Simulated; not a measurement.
## Ga_C in C (Fd-3m), charge +1

Wanted: the geometry of Ga_C at charge +1 in C (Fd-3m), and the states that it brings. We take a cell of 128 host atoms with 1 C taken out and 1 Ga put in.

Calculated with an electronic-structure code; plane-wave PAW DFT, PBEsol and HSE06; relaxation and single points of a defect supercell at fixed charge in a uniform background.

## Step 1: Starting point

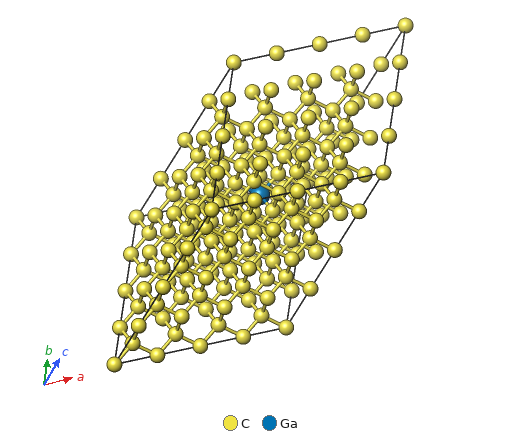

The cell as given, from a free direction (carbon yellow, gallium blue). Bonds to atoms that aren't drawn are left out. Some periodic images of atoms are drawn too.

The cell holds 128 atoms: 127 C and 1 Ga. Its edges and angles: a = 10.052 Å, b = 10.052 Å, c = 10.052 Å, α = 60.0°, β = 60.0°, γ = 60.0°. It derives from C (space group Fd-3m). Nearest the centre at fractional (0.500, 0.500, 0.500): Ga85 at 0.00 Å, C86 at 1.54 Å, C54 at 1.54 Å, C78 at 1.54 Å, C84 at 1.54 Å, C53 at 2.51 Å, C55 at 2.51 Å, C83 at 2.51 Å. The cell carries charge +1.

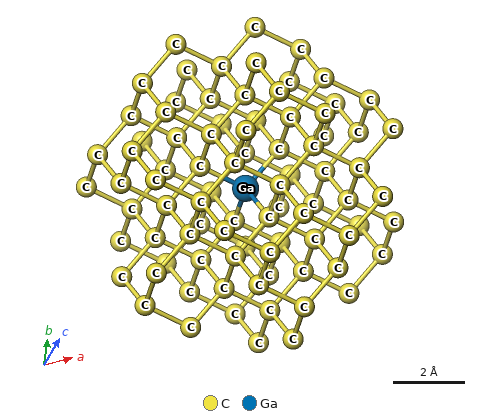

The atoms within 5 Å of the centre.

Known beforehand: the electronic dielectric constant, 5.87, and the static one, 5.87, from a response run on this crystal (DFPT, PBEsol) at that run's own cell.

The cell's shortest repeat is 10.1 Å.

## Step 2: Relaxation, PBEsol

Random displacements of about 0.05 Å break the site symmetry at the start, so that the relaxation can reach a distorted minimum if there is one. Forces are taken at one point at (¼, ¼, ¼). The cell holds 1 electron fewer than the neutral one, with a uniform background that keeps it neutral on the whole.

Contents of qp1.relax/input.yaml:

```yaml
crystal:
  lattice:
    - [0.0, 1.77688093, 1.77688093]
    - [1.77688093, 0.0, 1.77688093]
    - [1.77688093, 1.77688093, 0.0]
  atoms:
    - { symbol: C, position: [0.0, 0.0, 0.0] }
    - { symbol: C, position: [0.25, 0.25, 0.25] }
  supercell: [4, 4, 4]
  defects: [{ substitution: { at: 84, symbol: Ga } }]
total_charge: 1
basis:
  ecutwfc: 420
  xc_grid: 2
hamiltonian:
  xc: pbesol
  pseudopotentials: { kind: paw, paw: { folder: soft_1 }, xc_functional: pbe }
kpoints:
  mp_grid: { grid: [1, 1, 1], shift: [0.25, 0.25, 0.25] }
scf:
  occupations: { method: fixed }
  max_iter: 80
output:
  forces: true
  charged_corrections:
    epsilon: 5.87
    static_epsilon: 5.87
    defect_position: [0.5, 0.5, 0.5]
relax:
  f_tol: 0.02
  max_steps: 60
  random_displacement: { amplitude: 0.05, seed: 3444 }
checkpoint:
  write: "../qp1.relax.run"
  compress: false
  write_wavefunctions: true
  write_every: 100000
```

On the command line:

```console
$ dft run input.yaml --threads 8 --pin off --max-ram 18841MiB --backend cpu --events-out ev --progress --plain --runs-dir out
```

Numbers of over 12 decimals in the logs are rounded to 6 here.

What it wrote:

```text
[... repeated set-up lines and file paths are left out, and long positions are rounded to six places ...]
Engine: dft, aarch64-unknown-linux-gnu
Pseudopotentials: kind: paw
Pseudopotential: C, paw, valence charge 4, recommended cutoff 420 eV (normal), soft_1/C.paw
Pseudopotential: Ga, paw, valence charge 13, recommended cutoff 420 eV (normal), soft_1/Ga.paw
Functional definition: PBEsol
  exchange = pbesol_x
  correlation = pbesol_c
Crystal: 128 atoms, lattice volume = 718.100 Å³
Basis set: ecut = 420 eV, 14163 PW (Γ), exchange–correlation on 144×144×144 points (8 copies of the dense FFT grid, shifted against one another)
Bands: 388, of which v1, the nominal top of the filled ones, is band 260 counted from 1 (259 counted from 0)
Symmetry: 1 space group operations
k-points: 1
Non-local potential: C, projectors of the file, l = 0: 2, l = 1: 2, l = 2: 1
Non-local potential: Ga, projectors of the file, l = 0: 2, l = 1: 2, l = 2: 3, l = 3: 1
PAW form: soft (Blöchl's): semilocal exchange-correlation on the pseudo side does not see the compensation charge
PAW frozen core: C, regenerated for the run's functional, and the local potential with it (the file was generated under x = pbe(κ = 0.804, μ = 0.219515), c = pbe(β = 0.066725))
PAW frozen core: Ga, regenerated for the run's functional, and the local potential with it (the file was generated under x = pbe(κ = 0.804, μ = 0.219515), c = pbe(β = 0.066725))
PAW one-centre angular grid: C, 110 points (default); XC on 64 Gauss nodes
PAW one-centre angular grid: Ga, 590 points (default); XC on 64 Gauss nodes
Initial density: superposition of atomic densities (chi_scale 0.1, normalization cell, long waves kept (reshape's long-wave potential 0.34 eV rms))
Initial wavefunctions: pseudopotential atomic-orbital guess
Functional: x = pbesol(κ = 0.804, μ = 0.123457), c = pbesol(β = 0.046)
SCF iter   1: F=—  HF=-35101.620027 eV  |F-HF|=—  |Δ(HF+E_count)|=         —  Δρ=1.45e-1  dr2=1.31e2  ethr=3.10e-3  ⟨swp⟩=4.0  Hψ=1311  notcnv=0  defer=122
preconditioner: auto → Resta (q_TF=auto, 2.585 Å⁻¹)  ε∞=4.3  [insulator: Δε(μ)=0.175 eV  Ē_g=17.405 eV  n_scr=180 (ndim 8)  ℏωp=31.6 eV  f_vac=0.000  ε∞_Penn≈4.3]
SCF iter   2: F=—  HF=-35067.780491 eV  |F-HF|=—  |Δ(HF+E_count)|=    3.38e1  Δρ=7.67e-2  dr2=3.18e1  ethr=3.10e-3  ⟨swp⟩=3.0  Hψ=668  notcnv=0  defer=125
SCF iter   3: F=—  HF=-35056.899795 eV  |F-HF|=—  |Δ(HF+E_count)|=    1.09e1  Δρ=2.02e-2  dr2=3.43e0  ethr=3.10e-3  ⟨swp⟩=2.0  Hψ=538  notcnv=0  defer=126
SCF iter   4: F=—  HF=-35055.841890 eV  |F-HF|=—  |Δ(HF+E_count)|=    1.06e0  Δρ=1.01e-2  dr2=8.33e-1  ethr=6.60e-4  ⟨swp⟩=3.0  Hψ=645  notcnv=0  defer=121
SCF iter   5: F=—  HF=-35055.875670 eV  |F-HF|=—  |Δ(HF+E_count)|=   3.38e-2  Δρ=8.43e-3  dr2=7.25e-1  ethr=1.60e-4  ⟨swp⟩=3.0  Hψ=515  notcnv=0  defer=126
SCF iter   6: F=—  HF=-35055.792456 eV  |F-HF|=—  |Δ(HF+E_count)|=   8.32e-2  Δρ=6.21e-3  dr2=3.77e-1  ethr=1.39e-4  ⟨swp⟩=2.0  Hψ=274  notcnv=0  defer=126
SCF iter   7: F=—  HF=-35055.808382 eV  |F-HF|=—  |Δ(HF+E_count)|=   1.59e-2  Δρ=6.66e-3  dr2=4.27e-1  ethr=7.26e-5  ⟨swp⟩=3.0  Hψ=403  notcnv=0  defer=126
SCF iter   8: F=—  HF=-35055.792692 eV  |F-HF|=—  |Δ(HF+E_count)|=   1.57e-2  Δρ=6.16e-3  dr2=3.52e-1  ethr=7.26e-5  ⟨swp⟩=1.0  Hψ=269  notcnv=0  defer=119
SCF iter   9: F=—  HF=-35055.767478 eV  |F-HF|=—  |Δ(HF+E_count)|=   2.52e-2  Δρ=5.29e-3  dr2=2.64e-1  ethr=6.77e-5  ⟨swp⟩=2.0  Hψ=270  notcnv=0  defer=119
SCF iter  10: F=—  HF=-35055.779207 eV  |F-HF|=—  |Δ(HF+E_count)|=   1.17e-2  Δρ=5.59e-3  dr2=3.02e-1  ethr=5.08e-5  ⟨swp⟩=2.0  Hψ=270  notcnv=0  defer=119
[...]
SCF iter  71: F=—  HF=-35055.754205 eV  |F-HF|=—  |Δ(HF+E_count)|=   1.28e-6  Δρ=5.24e-4  dr2=2.76e-3  ethr=1.24e-7  ⟨swp⟩=1.0  Hψ=269  notcnv=0  defer=119
SCF iter  72: F=—  HF=-35055.754205 eV  |F-HF|=—  |Δ(HF+E_count)|=   6.45e-7  Δρ=2.20e-3  dr2=4.86e-2  ethr=1.24e-7  ⟨swp⟩=1.0  Hψ=269  notcnv=0  defer=119  recentre
SCF iter  73: F=—  HF=-35055.754206 eV  |F-HF|=—  |Δ(HF+E_count)|=   4.17e-7  Δρ=2.99e-3  dr2=8.93e-2  ethr=1.24e-7  ⟨swp⟩=1.0  Hψ=269  notcnv=0  defer=119
SCF iter  74: F=—  HF=-35055.754206 eV  |F-HF|=—  |Δ(HF+E_count)|=   1.78e-7  Δρ=1.30e-3  dr2=1.59e-2  ethr=1.24e-7  ⟨swp⟩=1.0  Hψ=269  notcnv=0  defer=119
SCF iter  75: F=—  HF=-35055.754205 eV  |F-HF|=—  |Δ(HF+E_count)|=   1.26e-6  Δρ=4.06e-4  dr2=1.58e-3  ethr=1.24e-7  ⟨swp⟩=1.0  Hψ=269  notcnv=0  defer=119
SCF iter  76: F=—  HF=-35055.754205 eV  |F-HF|=—  |Δ(HF+E_count)|=   1.13e-7  Δρ=2.01e-3  dr2=3.97e-2  ethr=1.24e-7  ⟨swp⟩=1.0  Hψ=269  notcnv=0  defer=119  recentre
SCF iter  77: F=—  HF=-35055.754205 eV  |F-HF|=—  |Δ(HF+E_count)|=   1.98e-7  Δρ=9.25e-4  dr2=8.06e-3  ethr=1.24e-7  ⟨swp⟩=1.0  Hψ=269  notcnv=0  defer=119
SCF iter  78: F=—  HF=-35055.754205 eV  |F-HF|=—  |Δ(HF+E_count)|=   1.30e-7  Δρ=3.11e-3  dr2=9.45e-2  ethr=1.24e-7  ⟨swp⟩=1.0  Hψ=661  notcnv=0  recentre
SCF iter  79: F=—  HF=-35055.754204 eV  |F-HF|=—  |Δ(HF+E_count)|=   1.07e-6  Δρ=1.19e-3  dr2=1.33e-2  ethr=1.24e-7  ⟨swp⟩=1.0  Hψ=661  notcnv=0
SCF iter  80: F=—  HF=-35055.754204 eV  |F-HF|=—  |Δ(HF+E_count)|=   4.36e-7  Δρ=3.54e-4  dr2=1.26e-3  ethr=1.24e-7  ⟨swp⟩=1.0  Hψ=661  notcnv=0
Error: did not converge after 80 iterations: dr2 = 1.26e-3 (threshold 1.00e-5), under the density mixer `msr1`, which `scf.mixing.algorithm: auto` chose by the deck's other keys (type `scf.mixing.algorithm: msr1` to keep it); [...]
```

It took 33 s on 8 threads of Arm Neoverse V2, shared host; peak memory 1.7 GiB.

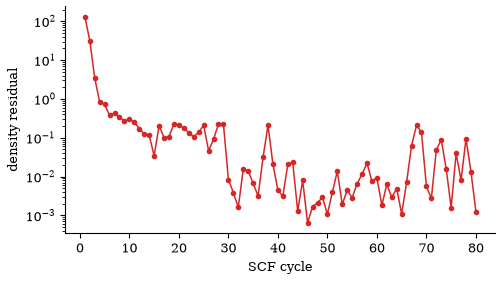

Residual by cycle in this run.

No converged result was reached; the numbers in the log don't describe the system.

After 80 cycles the residual stands at 0.0013, against 0.0031 at cycle 41 and a least value of 6.4e-4. The cap of 80 cycles in the input ended the loop.

The program's message: “Error: did not converge after 80 iterations: dr2 = 1.26e-3 (threshold 1.00e-5), under the density mixer `msr1`, which `scf.mixing.algorithm: auto` chose by the deck's other keys (type `scf.mixing.algo …”

## Step 3: Relaxing the atoms

Each atom starts 0.05 Å or so off its site in a random direction: a symmetric start keeps its symmetry, and would miss off-centre moves and Jahn–Teller distortions. Forces are taken at one point at (¼, ¼, ¼). The cell holds 1 electron fewer than the neutral one, with a uniform background that keeps it neutral on the whole.

The mend: a small smearing, so that levels that cross can share an electron.

qp1.relax_smeared/input.yaml, as its differences from qp1.relax/input.yaml of step 2:

```diff
@@ -20,3 +20,3 @@
 scf:
-  occupations: { method: fixed }
+  occupations: { method: fermi_dirac, width: 0.01 }
   max_iter: 80
@@ -33,3 +33,3 @@
 checkpoint:
-  write: "../qp1.relax.run"
+  write: "../qp1.relax_smeared.run"
   compress: false
```

What it wrote:

```text
[...]
Crystal: 128 atoms, lattice volume = 718.100 Å³
Basis set: ecut = 420 eV, 14163 PW (Γ), exchange–correlation on 144×144×144 points (8 copies of the dense FFT grid, shifted against one another)
Bands: 388, of which v1, the nominal top of the filled ones, is band 260 counted from 1 (259 counted from 0)
Symmetry: 1 space group operations
k-points: 1
[...]
SCF iter   1: F=—  HF=-35101.619397 eV  |F-HF|=—  |Δ(HF+E_count)|=         —  Δρ=1.45e-1  dr2=1.31e2  ethr=3.10e-3  ⟨swp⟩=5.0  Hψ=1433  notcnv=0  defer=110
[...]
SCF iter  10: F=-35055.781566 eV  HF=-35055.781573 eV  |F-HF|=7.27e-6  |Δ(HF+E_count)|=   1.26e-8  Δρ=2.73e-5  dr2=8.46e-6  ethr=1.92e-9  ⟨swp⟩=4.0  Hψ=927  notcnv=0
SCF 1 converged in 10 iterations: F = -35055.781566 eV  dr2 = 8.46e-6
[...]
relax step   1: F+E_penalty+E_count = -35055.78156604 eV  Δ(F+E_penalty+E_count) = +0.000e0 eV  max|allowed force component| = 1.245e1 eV/Å  Δτ_max = 0.0000 Å  (10 SCF iters, dr2 threshold 1.00e-5 eV, accepted)
[... the SCF cycles and remarks between the steps are left out from here to the last step ...]
relax step   2: F+E_penalty+E_count = -35068.08675937 eV  Δ(F+E_penalty+E_count) = -1.231e1 eV  max|allowed force component| = 5.116e0 eV/Å  Δτ_max = 0.1538 Å  (9 SCF iters, dr2 threshold 1.00e-4 eV, accepted)
relax step   3: F+E_penalty+E_count = -35070.81466493 eV  Δ(F+E_penalty+E_count) = -2.728e0 eV  max|allowed force component| = 3.729e0 eV/Å  Δτ_max = 0.2000 Å  (11 SCF iters, dr2 threshold 1.00e-4 eV, accepted)
relax step   4: F+E_penalty+E_count = -35071.29505222 eV  Δ(F+E_penalty+E_count) = -4.804e-1 eV  max|allowed force component| = 5.532e-1 eV/Å  Δτ_max = 0.1724 Å  (9 SCF iters, dr2 threshold 1.00e-4 eV, accepted)
relax step   5: F+E_penalty+E_count = -35070.31354676 eV  Δ(F+E_penalty+E_count) = +9.815e-1 eV  max|allowed force component| = 3.296e0 eV/Å  Δτ_max = 0.1147 Å  (6 SCF iters, dr2 threshold 1.91e-5 eV, rejected (line search))
relax step   6: F+E_penalty+E_count = -35071.32647568 eV  Δ(F+E_penalty+E_count) = -3.142e-2 eV  max|allowed force component| = 2.679e-1 eV/Å  Δτ_max = 0.0177 Å  (11 SCF iters, accepted)
relax step   7: F+E_penalty+E_count = -35070.55132689 eV  Δ(F+E_penalty+E_count) = +7.751e-1 eV  max|allowed force component| = 2.038e0 eV/Å  Δτ_max = 0.1000 Å  (7 SCF iters, dr2 threshold 4.49e-6 eV, rejected (line search))
relax step   8: F+E_penalty+E_count = -35071.34296902 eV  Δ(F+E_penalty+E_count) = -1.649e-2 eV  max|allowed force component| = 2.595e-1 eV/Å  Δτ_max = 0.0084 Å  (10 SCF iters, accepted)
relax step   9: F+E_penalty+E_count = -35071.13585062 eV  Δ(F+E_penalty+E_count) = +2.071e-1 eV  max|allowed force component| = 1.603e0 eV/Å  Δτ_max = 0.0489 Å  (6 SCF iters, dr2 threshold 1.58e-5 eV, rejected (line search))
relax step  10: F+E_penalty+E_count = -35071.35497396 eV  Δ(F+E_penalty+E_count) = -1.200e-2 eV  max|allowed force component| = 1.003e-1 eV/Å  Δτ_max = 0.0073 Å  (11 SCF iters, accepted)
relax step  11: F+E_penalty+E_count = -35071.35543374 eV  Δ(F+E_penalty+E_count) = -4.598e-4 eV  max|allowed force component| = 6.912e-2 eV/Å  Δτ_max = 0.0047 Å  (6 SCF iters, dr2 threshold 1.50e-6 eV, accepted)
relax step  12: F+E_penalty+E_count = -35071.35586269 eV  Δ(F+E_penalty+E_count) = -4.289e-4 eV  max|allowed force component| = 1.318e-2 eV/Å  Δτ_max = 0.0018 Å  (6 SCF iters, dr2 threshold 7.14e-7 eV, accepted)
iter 1 solved again at ethr=1.17e-12 eV; its pass at ethr=3.10e-3 eV (dr2=6.09e-9 eV) is discarded
[...]
SCF iter   6: F=-35071.355863 eV  HF=-35071.355863 eV  |F-HF|=0.00e0  |Δ(HF+E_count)|=  1.46e-11  Δρ=6.17e-9  dr2=5.56e-13  ethr=1.00e-12  ⟨swp⟩=1.0  Hψ=662  notcnv=0
SCF 13 converged in 6 iterations: F = -35071.355863 eV  dr2 = 5.56e-13
relax step  13: F+E_penalty+E_count = -35071.35586269 eV  Δ(F+E_penalty+E_count) = -3.987e-9 eV  max|allowed force component| = 1.321e-2 eV/Å  Δτ_max = 0.0000 Å  (6 SCF iters, accepted)
NSCF: frozen V_eff on 1 k-points
the band table was solved once a step of the walk had ended and its energy, with any forces and stress, was formed, with the checks that follow a solve (1663 applications of the Hamiltonian). They found nothing against the state; [...]
SCF converged after 6 iterations
Free energy (F): -35071.355863 eV
[...]
Internal energy: -35071.355700 eV  (E = F + TS)
E sigma→0 (E₀):  -35071.355782 eV
Entropy (-TS):   -0.000162 eV (-0.001 meV/atom)
Fermi energy:    14.016895 eV
[...]
--- Forces (eV/Å), atoms counted from 1 ---
  atom   1  C     -0.00205862     0.00313206    -0.00199493
  atom   2  C     -0.00175257     0.00245250    -0.00038943
  [... 50 atoms left out ...]
  atom  53  C      0.00024402     0.00086692    -0.00125542
  atom  54  C      0.00063865     0.00130664     0.00520900
  atom  55  C     -0.00155489     0.00335931     0.00148705
  [... 5 atoms left out ...]
  atom  61  C      0.00123043     0.00096200    -0.00304360
  [... 16 atoms left out ...]
  atom  78  C      0.00693363    -0.00447376     0.00835354
  atom  79  C      0.00057980    -0.00147474     0.00043164
  [... 4 atoms left out ...]
  atom  84  C     -0.00915884    -0.00902705     0.01006504
  atom  85  Ga     0.00780186    -0.00219649    -0.01321385
  atom  86  C      0.00421111     0.00192156     0.00248278
  atom  87  C     -0.00171773    -0.00256196     0.00320348
  [... 41 atoms left out ...]
  max |Σ_I F_I| component: 3.01e-7 eV/Å
--- Charged-cell corrections in eV (Makov–Payne, q = +1.000 e, ε = 5.870) ---
  F (periodic)     = -35071.355863  (uncorrected; the corrections below are reported, never added to it)
  E_corr1          = +0.395605  (monopole, q²α_M/2εL)
  F Makov-Payne    = -35070.960258  (F + E_corr1; no measured alignment; for a localised charge, not one spread in a band: unchecked)
  no potential alignment in this run, which stands beside a crystal: run the host's input off dft write-host-input, and read the two finished runs by dft place-levels (neither reads a slab, a wire or a sheet, whose cell leaves a vacuum)
--- Band table (eV) ---
[...]
--- Relaxed structure (13 steps of the walk, 10 accepted, 0 SCFs on fresh bases) ---
  F+E_penalty+E_count = -35071.35586269 eV   max|allowed force component| = 1.321e-2 eV/Å
  atoms:
    - { symbol: C, position: [5.218658839710204e-5, -9.35389032428106e-6, -2.631314880271751e-5] }
    - { symbol: C, position: [0.062679, 0.062134, 0.062604] }
    [... 50 atoms left out ...]
    - { symbol: C, position: [0.244174, 0.500920, 0.501429] }
    - { symbol: C, position: [0.282240, 0.568398, 0.575357] }
    - { symbol: C, position: [0.242294, 0.501945, 0.754507] }
    [... 5 atoms left out ...]
    - { symbol: C, position: [0.246753, 0.752871, 0.500746] }
    [... 16 atoms left out ...]
    - { symbol: C, position: [0.572175, 0.279565, 0.572225] }
    - { symbol: C, position: [0.499253, 0.249361, 0.751256] }
    [... 4 atoms left out ...]
    - { symbol: C, position: [0.575343, 0.568446, 0.282244] }
    - { symbol: Ga, position: [0.498972, 0.504988, 0.498753] }
    - { symbol: C, position: [0.572795, 0.571907, 0.572760] }
    - { symbol: C, position: [0.501129, 0.502334, 0.753578] }
    [... 41 atoms left out ...]
```

Run time: 1.7 min. Hardware: 8 threads; peak memory 2 GiB.

The steps of the relaxation:

```
step  energy less that of the first step (eV)  largest force component (eV/Å)
   1                                   0.0000                         12.4489
   2                                 -12.3052                          5.1161
   3                                 -15.0331                          3.7294
   4                                 -15.5135                          0.5532
   5                                 -14.5320                          3.2962
   6                                 -15.5449                          0.2679
   7                                 -14.7698                          2.0382
   8                                 -15.5614                          0.2595
   9                                 -15.3543                          1.6031
  10                                 -15.5734                          0.1003
  11                                 -15.5739                          0.0691
  12                                 -15.5743                          0.0132
  13                                 -15.5743                          0.0132
```

Relaxation steps 5, 7, 9 were tried and not accepted.

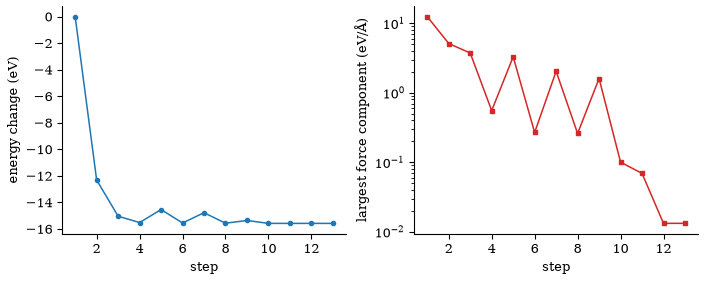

Energy and largest force along the relaxation.

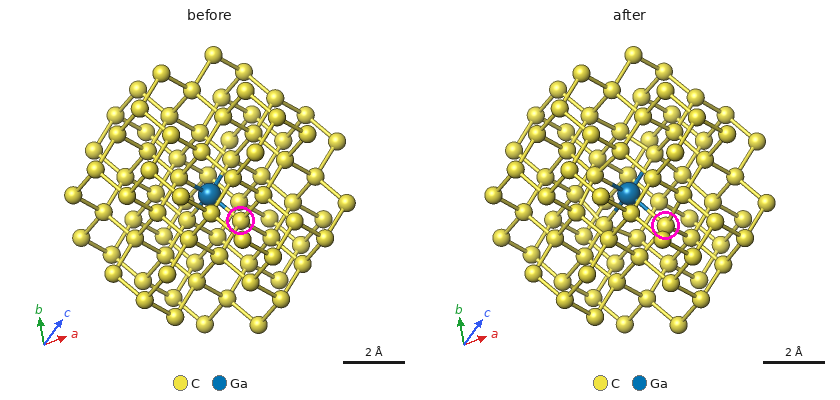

Before and after: the atoms that start within 5 Å of the centre. C78, which moves most, is ringed if it is among them.

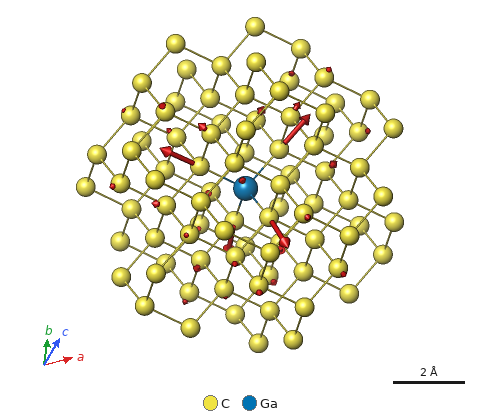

Displacements in the relaxation from the typed sites near the centre, exaggerated; the longest in the cell stands for 0.27 Å.

The atoms that moved most (Å, from the sites as typed, ahead of the random displacement):

```
atom      dx      dy      dz  length
 C78  -0.165   0.137  -0.166   0.271
 C54   0.133  -0.125  -0.174   0.252
 C84  -0.173  -0.125   0.133   0.251
 C86   0.140   0.145   0.140   0.245
C115  -0.041  -0.024   0.046   0.067
 C55   0.046  -0.024  -0.041   0.066
 C93   0.042   0.023   0.042   0.064
 C87   0.042   0.032   0.024   0.058
```

The largest force component ends at 0.0132 eV/Å, within the tolerance of 0.02 eV/Å. The energy fell by 15.57 eV, counted from the randomly displaced start.

Neighbours of Ga85 at the end:

```
atom  distance (Å)
 C86         1.763
 C84         1.779
 C54         1.780
 C78         1.850
 C61         2.514
 C91         2.514
 C93         2.534
C109         2.552
 C79         2.554
C117         2.558
 C87         2.559
 C83         2.568
 C53         2.568
C115         2.575
 C55         2.576
 C77         2.587
```

(Continued in part 2 of 2.)

[Logs are printed without paths, hosts, clocks, repeated set-up lines and the standing remarks that a program may print on its own settings, such as how far it seeks lower states.]

[Hosts, paths, dates, database ids (printed as entryN), source tags and the programs' standing remarks are cut or masked in the printed files.]

[A defect's name tells the site on which it was built; relaxed atoms can leave that site.]

[For some hosts the program warned that the k-mesh of the response run may be too coarse for force constants and the static dielectric constant; such warnings are not shown here.]
